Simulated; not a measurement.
**The cluster SrSe₂− (doublet): a spread of methods and bases**

Aim: run the cluster SrSe₂− (doublet) under a spread of inputs, and see what each costs and gives.

The runs use an electronic-structure code, Gaussian basis; the settings change from run to run.

3 further runs of the same task are left out: 3 set aside as unsound or not needed. Runs told in other sessions of the task aren't counted.

## 1. The geometry

The geometry comes from an earlier relaxation with PBE-D4 in a triple-zeta def2 set; it is a stationary point. Sr takes a core potential in def2 sets; no spin-orbit term is included.

3 atoms, charge -1, spin multiplicity 2.

Atoms are counted from 1 here; the program's logs count them from 0.

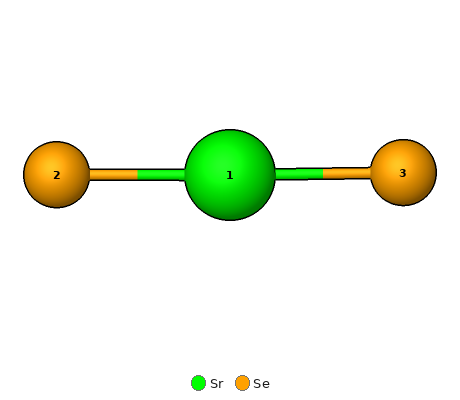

The geometry (strontium green, selenium orange); atoms are numbered from 1 in the order of the file.

As a file:

```xyz
3
charge -1, multiplicity 2
Sr    0.00504   -0.01231   -0.00487
Se   -2.56577   -0.92125   -0.24431
Se    2.56073    0.93356    0.24917
```

## 2. wB97M-V/def2-TZVPP

Options: charge 0, multiplicity 1, atoms shaken by 0.15 Å, a grid of angular degree 23, a point charge of 2.00 e beside it, the search for lower states set to light.

in.yaml reads:

```yaml
crystal:
  periodic: [false, false, false]
  atoms:
    - {symbol: Sr, position_ang: [0.055618, 0.047505, 0.319884]}
    - {symbol: Se, position_ang: [-2.792134, -0.802426, -0.197580]}
    - {symbol: Se, position_ang: [2.653837, 0.770402, -0.090539]}
basis:
  gaussian: {orbitals: def2-TZVPP, final_grid: {core_spheres: 8, valence_spheres: 7, degree: 23}, point_charges: [{charge: 2.00, position_ang: [5.376, 0.854, 0.257]}]}
hamiltonian: {xc: {name: wB97M-V}}
scf: {lower_state_search: light}
```

On the command line:

```sh
$ dft run in.yaml --threads 4 --pin off --events-out ev --progress --plain --max-ram 3916MiB
```

Log, shortened:

```text
Functional definition: wB97M-V
  name "wB97M-V"
  cite "Mardirossian & Head-Gordon, J. Chem. Phys. 144, 214110 (2016) doi:10.1063/1.4952647"
  cite "Becke, J. Chem. Phys. 107, 8554 (1997) doi:10.1063/1.475007"
  cite "Vydrov & Van Voorhis, J. Chem. Phys. 133, 244103 (2010) doi:10.1063/1.3521275"
  # Of w^i u^j: cxij and so on, Table III.
[...]
  gx(w, u) = 1 - cx + cx01*u + cx10*w
  gss(w, u) = css00 + css04*u^4 + css10*w + css20*w^2 + css43*w^4*u^3
  gos(w, u) = cos00 + cos10*w + (cos20 + cos21*u)*w^2 + (cos60 + cos61*u)*w^6
[...]
      + integral(e_c_pw_mod_opposite_spin*gos(b97_w_opposite, b97_u_opposite)) + vv10(b, c)
1034 factors; their error is unknown
199 factors; integrals over basis functions are off by at most 3.8e-5 eV
[...]
mean field -131532.72364447 eV, -4833.7384378521 hartree, gradient 6.9e-6 eV, S^2 0.000000; 4 other end points of the search recorded, 0 dependent functions left out
reference -131532.72370972 eV, -4833.7384402501 hartree; 39, 39 occupied and 97, 97 virtual orbitals, 1034 factors
Total energy: -131532.72370972 eV, -4833.7384402501 hartree
```

It took 17 s on 4 threads of Arm Neoverse V2, shared host.

## 3. B97/def2-SVP

This run has atoms shaken by 0.03 Å.

in.yaml reads:

```yaml
crystal:
  periodic: [false, false, false]
  atoms:
    - {symbol: Sr, position_ang: [-0.016240, -0.031468, 0.061373]}
    - {symbol: Se, position_ang: [-2.557876, -0.903761, -0.250224]}
    - {symbol: Se, position_ang: [2.567909, 0.909408, 0.252687]}
basis:
  gaussian: {orbitals: def2-SVP}
total_charge: -1
magnetization: {spin_polarized: true, initial_magnetization: 1}
hamiltonian: {xc: {name: B97}}
```

Launched as before.

Log, shortened:

```text
Functional definition: B97
  name "B97"
  cite "Becke, J. Chem. Phys. 107, 8554 (1997) doi:10.1063/1.475007"
[...]
      + integral(e_c_pw_opposite_spin*poly(b97_u_opposite, cos0, cos1, cos2))
840 factors; integrals over basis functions are off by at most 3.5e-4 eV
[...]
mean field -131515.94342528 eV, -4833.1217761710 hartree, gradient 1.3e-5 eV, S^2 0.757465; 15 other end points of the search recorded, 0 dependent functions left out
reference -131515.94345002 eV, -4833.1217770799 hartree; 40, 39 occupied and 47, 48 virtual orbitals, 840 factors
Total energy: -131515.94345002 eV, -4833.1217770799 hartree
```

It took 34 s on 4 threads of Arm Neoverse V2, shared host.

⟨S²⟩ 0.757.

## 4. revPBE/def2-mTZVPP

Options: atoms shaken by 0.08 Å, a point charge of 2.00 e beside it, D3(BJ) with three-body dispersion.

in.yaml reads:

```yaml
crystal:
  periodic: [false, false, false]
  atoms:
    - {symbol: Sr, position_ang: [0.007024, 0.053901, -0.054590]}
    - {symbol: Se, position_ang: [-2.647390, -0.862623, -0.102324]}
    - {symbol: Se, position_ang: [2.535593, 0.896363, 0.184704]}
basis:
  gaussian: {orbitals: def2-mTZVPP, point_charges: [{charge: 2.00, position_ang: [6.960, -0.707, -0.024]}]}
total_charge: -1
magnetization: {spin_polarized: true, initial_magnetization: 1}
hamiltonian: {xc: {name: revPBE}, dispersion: d3bjatm}
scf: {omitted_lower_state_checks: [starts]}
output: {forces: true}
```

Launched as before.

Log, shortened:

```text
Functional definition: revPBE
  name "revPBE"
  cite "Zhang & Yang, Phys. Rev. Lett. 80, 890 (1998) doi:10.1103/PhysRevLett.80.890"
  cite "Perdew, Burke & Ernzerhof, Phys. Rev. Lett. 77, 3865 (1996) doi:10.1103/PhysRevLett.77.3865"
[...]
1053 factors; their error is unknown
[...]
mean field -131534.22214057 eV, -4833.7935065681 hartree, gradient 1.1e-8 eV, S^2 0.752699; 0 other end points of the search recorded, 0 dependent functions left out
[...]
reference -131534.22219420 eV, -4833.7935085388 hartree; 40, 39 occupied and 65, 66 virtual orbitals, 1053 factors
Total energy: -131534.34246768 eV, -4833.7979285078 hartree
Atom 0 at     0.007024     0.053901    -0.054590 Å, force    -0.557032    -0.017590    -0.091408 eV/Å
Atom 1 at    -2.647390    -0.862623    -0.102324 Å, force    -0.316038    -0.204160     0.003609 eV/Å
Atom 2 at     2.535593     0.896363     0.184704 Å, force     2.366379    -0.301906     0.014740 eV/Å
Dipole moment:    -2.111456    -0.202728    -0.173443 e Å
Checks for a lower state left out: starts
```

Run time: 6.5 s. Hardware: 4 threads of Arm Neoverse V2, shared host.

Largest force 2.386 eV/Å, ⟨S²⟩ 0.753.

## 5. The runs in one table

```csv
level,charge,multiplicity,geometry,functions,energy (eV),time
wB97M-V/def2-TZVPP,0,1,"shaken, point charge",136,-131532.724,17 s
B97/def2-SVP,-1,2,shaken,87,-131515.943,34 s
revPBE/def2-mTZVPP,-1,2,"shaken, point charge",105,-131534.342,6.5 s
```

## 6. Results

| quantity | value |
| --- | --- |
| runs | 3 |
| quickest | revPBE/def2-mTZVPP, 6.5 s |
| slowest | B97/def2-SVP, 34 s |

**Reading.** The runs differ in state or geometry as well as level, so their energies can't be set against each other. B97/def2-SVP took 5 times as long as revPBE/def2-mTZVPP. The jobs differ in tasks and options as well as level.
